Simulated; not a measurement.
## Single-point calculation of Gd$_{2}$Sn$_{2}$O$_{7}$ (part 1 of 2)

The run: single-point calculation of Gd$_{2}$Sn$_{2}$O$_{7}$ (Fd-3m, 22 atoms in the cell). Method and program: DFT PBE+U, scalar-relativistic, plane waves, PAW, Ueff = 6 eV on Gd f, spin-polarised.

The structure derives from a Materials Project entry. Figures and captions count atoms from 1; the log counts them from 0 in places.

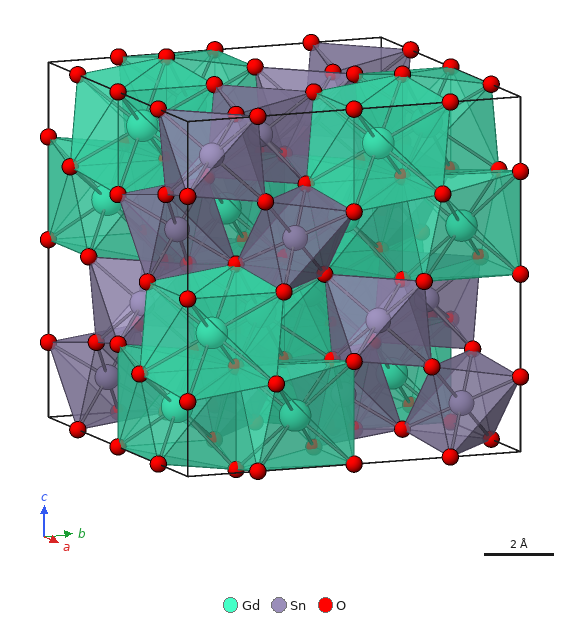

**Figure 1.** The input geometry (polyhedral view of the cell 4 times as large as that of the calculation, set on its symmetry axes, seen slightly off an axis; polyhedra are completed across the faces of the cell).

Input file:
```yaml
crystal:
  lattice:
    - [0.0, 5.24458953, 5.24458953]
    - [5.24458953, 0.0, 5.24458953]
    - [5.24458953, 5.24458953, 0.0]
  atoms:
    - { symbol: Gd, position: [0.625, 0.625, 0.625], spin: 7.0 }
    - { symbol: Gd, position: [0.125, 0.625, 0.625], spin: 7.0 }
    - { symbol: Gd, position: [0.625, 0.625, 0.125], spin: 7.0 }
    - { symbol: Gd, position: [0.625, 0.125, 0.625], spin: 7.0 }
    - { symbol: Sn, position: [0.125, 0.125, 0.125] }
    - { symbol: Sn, position: [0.625, 0.125, 0.125] }
    - { symbol: Sn, position: [0.125, 0.125, 0.625] }
    - { symbol: Sn, position: [0.125, 0.625, 0.125] }
    - { symbol: O, position: [0.5, 0.5, 0.5] }
    - { symbol: O, position: [0.75, 0.75, 0.75] }
    - { symbol: O, position: [0.78923676, 0.78923676, 0.21076324] }
    - { symbol: O, position: [0.03923676, 0.03923676, 0.46076324] }
    - { symbol: O, position: [0.21076324, 0.78923676, 0.21076324] }
    - { symbol: O, position: [0.21076324, 0.78923676, 0.78923676] }
    - { symbol: O, position: [0.78923676, 0.21076324, 0.21076324] }
    - { symbol: O, position: [0.78923676, 0.21076324, 0.78923676] }
    - { symbol: O, position: [0.21076324, 0.21076324, 0.78923676] }
    - { symbol: O, position: [0.46076324, 0.03923676, 0.03923676] }
    - { symbol: O, position: [0.03923676, 0.46076324, 0.46076324] }
    - { symbol: O, position: [0.46076324, 0.46076324, 0.03923676] }
    - { symbol: O, position: [0.46076324, 0.03923676, 0.46076324] }
    - { symbol: O, position: [0.03923676, 0.46076324, 0.03923676] }
basis:
  ecutwfc: 420
  ecutrho_ratio: 4
kpoints:
  mp_grid: { grid: [4, 4, 4] }
hamiltonian:
  xc: pbe
  hubbard: { sites: [{ species: Gd, l: f, u_eff: 6.0 }] }
scf:
  occupations: { method: gaussian, width: 0.05 }
  lower_state_search: "off"
output:
  forces: true
  stress: true
  eigenvalues: true
  populations: true
  hubbard: { sites: [{ species: Gd, l: f }] }
magnetization:
  spin_polarized: true
checkpoint:
  read: start.run
  write: ck
  compress: false
  write_wavefunctions: false
  write_every: 100000
```

Command:
```bash
dft run input.yaml --threads 8 --pin off --max-ram 22528MiB --backend cpu --events-out ev --progress --plain --runs-dir out
```

The program's output:
```
Gd: projections on atomic orbitals take those of the free atom [Kr 4d10] 4f7 5s2 5p6 5d1 6s2, of charge +0.00 (hamiltonian.pseudopotentials.projection_atoms); the dataset's partial waves leave at most 2.5e-4 of an orbital's norm unspanned inside its sphere
Sn: projections on atomic orbitals take those of the free atom [Kr] 4d10 5s2 5p2, of charge +0.00 (hamiltonian.pseudopotentials.projection_atoms); the dataset's partial waves leave at most 5.0e-6 of an orbital's norm unspanned inside its sphere
O: projections on atomic orbitals take those of the free atom [He] 2s2 2p4, of charge +0.00 (hamiltonian.pseudopotentials.projection_atoms); the dataset's partial waves leave at most 1.9e-8 of an orbital's norm unspanned inside its sphere
Engine: dft, x86_64-unknown-linux-gnu
Pseudopotentials: kind: paw
Pseudopotential: Gd, paw, valence charge 18, recommended cutoff 420 eV (normal), Gd.paw
Pseudopotential: Sn, paw, valence charge 14, recommended cutoff 420 eV (normal), Sn.paw
Pseudopotential: O, paw, valence charge 6, recommended cutoff 420 eV (normal), O.paw
Functional definition: PBE
  parameter kappa = 0.804
  parameter beta = 0.06672455060314922
  exchange = pbe_x(kappa = kappa, mu = beta*pi^2/3)
  correlation = pbe_c(beta = beta)
Crystal: 22 atoms, lattice volume = 288.512 Å³
Basis set: ecut = 420 eV, 5673 PW (Γ), exchange–correlation on 100×100×100 points (8 copies of the dense FFT grid, shifted against one another)
Bands: 144, of which v1, the nominal top of the filled ones, is band 106 counted from 1 (105 counted from 0)
Symmetry: 48 space group operations
Space group: Fd-3m (ITA 227), of the structure as read, at distance tolerance 6.6e-5 Å
Magnetic group: BNS 227.128 (UNI 1630), of the structure as read, at distance tolerance 6.6e-5 Å
k-points: 8 of 64
Non-local potential: Gd, projectors of the file, l = 0: 3, l = 1: 2, l = 2: 2, l = 3: 3
Non-local potential: Sn, projectors of the file, l = 0: 2, l = 1: 2, l = 2: 2, l = 3: 2
Non-local potential: O, projectors of the file, l = 0: 2, l = 1: 2, l = 2: 1
PAW form: soft (Blöchl's): semilocal exchange-correlation on the pseudo side does not see the compensation charge
PAW one-centre angular grid: Gd, 590 points (default); XC on 64 Gauss nodes
PAW one-centre angular grid: Sn, 590 points (default); XC on 64 Gauss nodes
PAW one-centre angular grid: O, 110 points (default); XC on 64 Gauss nodes
Initial density: read from a saved state, or passed on in memory by an earlier SCF of this step, an earlier step, the calling program or the single point that the run made first
Starting moments: Σ|m| = 28 μB on 4 of 22 sites; this step starts from the density that it was given
Initial wavefunctions: pseudopotential atomic-orbital guess
Functional: x = pbe(κ = 0.804, μ = 0.2195149727645171), c = pbe(β = 0.06672455060314922)
iter 1 solved again at ethr=7.79e-8 eV; its pass at ethr=3.10e-3 eV (dr2=1.65e-4 eV) is discarded
SCF iter   1: F=—  HF=-69389.908497 eV  |F-HF|=—  |Δ(HF+E_count)|=         —  Δρ=6.65e-6 (↑6.65e-6 ↓6.36e-6)  dr2=2.09e-7  dr2_m=2.04e-9  M=28.000 μB ∫|m|=28.390 μB  β_m=0.30  ethr=7.79e-8  ⟨swp⟩=4.0  Hψ=16375  notcnv=0
preconditioner: auto → Resta (q_TF=auto, 2.592 Å⁻¹)  ε∞=4.6  [insulator: Δε(μ)=2.913 eV  Ē_g=16.522 eV  σ=0.050 eV  W_gap=1.00  n_scr=64 (ndim 8)  ℏωp=31.2 eV  f_vac=0.042  D(μ)=0.00/eV (n_scr^D=0)  ε∞_Penn≈4.6]
spin=Collinear: Resta preconditioning applied to the charge; magnetization (m = ρ↑ − ρ↓) channel mixes plain (no charge-response kernel on spin).
SCF iter   2: F=—  HF=-69389.908343 eV  |F-HF|=—  |Δ(HF+E_count)|=   1.54e-4  Δρ=4.09e-6 (↑4.09e-6 ↓3.84e-6)  dr2=6.88e-8  dr2_m=1.22e-9  M=28.000 μB ∫|m|=28.390 μB  β_m=0.44  ethr=4.72e-11  ⟨swp⟩=6.0  Hψ=11427  notcnv=0
SCF iter   3: F=-69389.908343 eV  HF=-69389.908343 eV  |F-HF|=1.94e-8  |Δ(HF+E_count)|=   9.49e-8  Δρ=1.77e-6 (↑1.77e-6 ↓1.75e-6)  dr2=2.01e-8  dr2_m=2.77e-10  M=28.000 μB ∫|m|=28.390 μB  ethr=3.25e-11  ⟨swp⟩=2.0  Hψ=6693  notcnv=0
SCF 1 converged in 3 iterations: F = -69389.908343 eV  dr2 = 2.01e-8
  greatest PAW one-centre occupation: 0.999 electrons in one spin orbital (limit 2), on the Gd atom at site 1 (counted from 0), in its partial waves of l = 0
SCF converged after 3 iterations
Magnetization: 28.0000 μB (120.0000 up, 92.0000 down)
Absolute magnetization: 28.3896 μB (∫|ρ↑−ρ↓|, with the PAW one-centre terms)
Spin contamination: 0.0289 ħ² per cell (⟨S²⟩ above its minimum at these occupations)
Per-site moments (μB) at R_I (Å): [(6.846163675009892, 0.9367767266141394), (6.846163675009892, 0.9367767266141394), (6.846163675009895, 0.9367767266141394), (6.846163675009892, 0.9367767266141394), (0.0004608189633904902, 0.8501373668212098), (0.0004608189633897998, 0.8501373668212098), (0.0004608189633921021, 0.8501373668212098), (0.00046081896339065695, 0.8501373668212098), (-0.02625716556120209, 0.9367767266141394), (-0.02625716556120155, 0.9367767266141394), (-0.01038448440641954, 0.85013736682121), (-0.010384484406420086, 0.8501373668212098), (-0.010384484406419219, 0.8501373668212098), (-0.010384484406420008, 0.85013736682121), (-0.010384484406419618, 0.8501373668212098), (-0.01038448440641974, 0.85013736682121), (-0.01038448440641988, 0.8501373668212098), (-0.010384484406419642, 0.8501373668212098), (-0.010384484406419946, 0.85013736682121), (-0.010384484406419859, 0.85013736682121), (-0.010384484406420019, 0.85013736682121), (-0.010384484406419916, 0.8501373668212098)]
Free energy (F): -69389.908343 eV
Harris-Foulkes:  -69389.908343 eV  (|F-HF|=1.94e-8)
Internal energy: -69389.908343 eV  (E = F + TS)
E sigma→0 (E₀):  -69389.908343 eV
Fermi energy:    11.960490 eV
--- Per-component energies (eV) ---
  E_band       = -151.471867
  E_kinetic    = 4840.915561
  E_local      = -14810.503560  (includes V_loc(G=0)·N_el)
  E_nonlocal   = 1700.792940
  E_hartree    = 6660.880079
  E_xc         = -3497.890157
  E_vxc        = -2720.149597  (∫ρ·V_xc dr)
  E_hubbard    = 0.564964  (on-site DFT+U / exact-exchange correction)
  E_vhub       = -83.368945  (the Hubbard potential's part of the band-sum identity)
  E_paw        = -44597.910797  (= ΣΔE_a)
  E_vpaw       = -2400.952136  (= ΣTr[D̂ρ^β])
  E_aug_tail   = 0.034182  (compensation charges beyond the density's cutoff)
  E_ewald      = -19686.791557
  E_smearing   = -0.000000  (= −TS)
  E_closure    = -0.000000  (closes the sum)
  Σ components = -69389.908343   (vs F -69389.908343, Δ=0.00e0)
--- Forces (eV/Å), atoms counted from 1 ---
  atom   1  Gd     0.00000000    -0.00000000     0.00000000
  atom   2  Gd     0.00000000    -0.00000000     0.00000000
  atom   3  Gd     0.00000000    -0.00000000     0.00000000
  atom   4  Gd     0.00000000     0.00000000    -0.00000000
  atom   5  Sn     0.00000000    -0.00000000    -0.00000000
  atom   6  Sn     0.00000000    -0.00000000     0.00000000
  atom   7  Sn     0.00000000    -0.00000000    -0.00000000
  atom   8  Sn     0.00000000    -0.00000000    -0.00000000
  atom   9  O      0.00000000    -0.00000000     0.00000000
  atom  10  O      0.00000000     0.00000000    -0.00000000
  atom  11  O      0.00000000    -0.00000000    -0.20507216
  atom  12  O     -0.00000000    -0.00000000    -0.20507216
  atom  13  O      0.00000000     0.20507216     0.00000000
  atom  14  O     -0.20507216     0.00000000    -0.00000000
  atom  15  O      0.20507216    -0.00000000    -0.00000000
  atom  16  O      0.00000000    -0.20507216     0.00000000
  atom  17  O     -0.00000000     0.00000000     0.20507216
  atom  18  O     -0.20507216     0.00000000     0.00000000
  atom  19  O      0.20507216    -0.00000000     0.00000000
  atom  20  O     -0.00000000     0.00000000     0.20507216
  atom  21  O      0.00000000     0.20507216    -0.00000000
  atom  22  O      0.00000000    -0.20507216    -0.00000000
  max |Σ_I F_I| component: 5.60e-17 eV/Å
--- Stress (GPa, compression-positive) ---
        5.079558       0.000000       0.000000
        0.000000       5.079558       0.000000
        0.000000      -0.000000       5.079558
  P = ⅓ Tr σ = 5.0796 GPa (50.796 kbar)
--- Band table (eV; the first three rows and the last of 16) ---
  k-point 0 ↑: bands = ["-32.3840", "-32.3462", "-32.3462", "-32.3462", "-11.0883", "-10.0785", "-10.0785", "-10.0785", "-10.0684", "-10.0684", "-9.7845", "-9.7845", "-9.6633", "-9.6633", "-9.6633", "-9.6448", "-9.6448", "-9.6448", "-9.6396", "-9.6396", "-9.6396", "-9.0456", "-9.0376", "-9.0376", "-9.0376", "-8.9486", "-8.9486", "-8.9486", "-8.8746", "-8.8746", "-8.8746", "-8.8378", "-8.8378", "-8.8363", "-8.8363", "-8.8363", "-7.4725", "-6.1148", "-5.8718", "-5.8718", "-5.8092", "-5.8092", "-5.8092", "-5.6614", "-5.4686", "-5.4686", "-5.4686", "-4.3028", "-4.3028", "-4.0953", "4.1643", "4.1643", "4.1643", "4.8766", "4.8766", "4.8766", "4.9074", "4.9074", "4.9074", "4.9502", "4.9505", "4.9505", "4.9505", "4.9970", "4.9970", "5.0165", "5.0165", "5.0165", "5.0438", "5.0438", "5.0438", "5.0460", "5.0493", "5.0493", "5.0493", "5.0506", "5.0506", "5.0748", "5.0748", "5.0748", "5.1335", "5.9827", "6.0979", "6.0979", "6.0979", "6.9231", "7.0623", "7.0623", "7.0623", "7.2737", "7.2737", "7.2737", "7.8721", "7.8721", "7.8721", "8.5463", "8.5463", "8.5463", "8.6765", "8.6765", "8.8873", "8.8873", "8.8873", "8.9886", "8.9886", "8.9886", "9.2067", "9.2067", "9.4762", "9.4762", "9.4762", "9.5686", "9.5686", "9.5686", "10.0592", "10.0592", "10.0592", "10.5036", "10.5036", "10.5036", "13.4164", "15.1191", "15.1191", "15.1191", "15.7422", "15.7422", "16.9027", "17.4951", "17.4951", "17.4951", "17.5022", "17.5022", "17.5022", "17.8632", "17.8632", "17.9822", "18.0871", "18.0871", "18.0871", "18.6427", "18.6427", "18.6427", "18.6626", "18.6626"]
  k-point 1 ↑: bands = ["-32.3800", "-32.3502", "-32.3462", "-32.3462", "-10.9853", "-10.1179", "-10.1129", "-10.1129", "-10.0514", "-10.0514", "-9.8596", "-9.8274", "-9.8274", "-9.6916", "-9.6916", "-9.6472", "-9.6182", "-9.6182", "-9.6160", "-9.5185", "-9.5185", "-9.1135", "-9.1135", "-9.0366", "-9.0186", "-8.9556", "-8.9426", "-8.9426", "-8.8734", "-8.8671", "-8.8671", "-8.8405", "-8.8405", "-8.8364", "-8.8364", "-8.8344", "-7.3039", "-6.2988", "-5.9407", "-5.9407", "-5.8615", "-5.7994", "-5.7912", "-5.7912", "-5.3288", "-5.3288", "-4.9764", "-4.3935", "-4.3935", "-4.2776", "3.9826", "3.9826", "4.1389", "4.8828", "4.8898", "4.8898", "4.9226", "4.9447", "4.9634", "4.9634", "4.9690", "4.9916", "4.9916", "5.0113", "5.0122", "5.0122", "5.0199", "5.0199", "5.0291", "5.0311", "5.0311", "5.0408", "5.0453", "5.0474", "5.0474", "5.0605", "5.0605", "5.0679", "5.0679", "5.0745", "5.1118", "5.9780", "6.0362", "6.2317", "6.2317", "6.5557", "7.1134", "7.1134", "7.1468", "7.4073", "7.4073", "7.6733", "7.9720", "7.9720", "8.0419", "8.0419", "8.1484", "8.3680", "8.7112", "8.7112", "8.9607", "8.9816", "8.9816", "9.0456", "9.0456", "9.2446", "9.2446", "9.2842", "9.3746", "9.4758", "9.4758", "9.5217", "9.5477", "9.8426", "9.8426", "10.0430", "10.0430", "10.1907", "10.1907", "10.4286", "14.0750", "15.0991", "15.3107", "15.3107", "15.7908", "15.7908", "16.3680", "17.0461", "17.0461", "17.1650", "17.2771", "17.2771", "17.4050", "17.4050", "17.4920", "18.0047", "18.0047", "18.0731", "18.2726", "18.2754", "18.2754", "18.4737", "18.5953", "19.2422"]
```

Timing: the run behind this (22 atoms in its input, 3 SCF iterations) needed 14 s on 8 threads of Intel Xeon at 2.7 GHz, with a peak memory of 2.1 GiB. The host was shared with other jobs. The program was a development build.
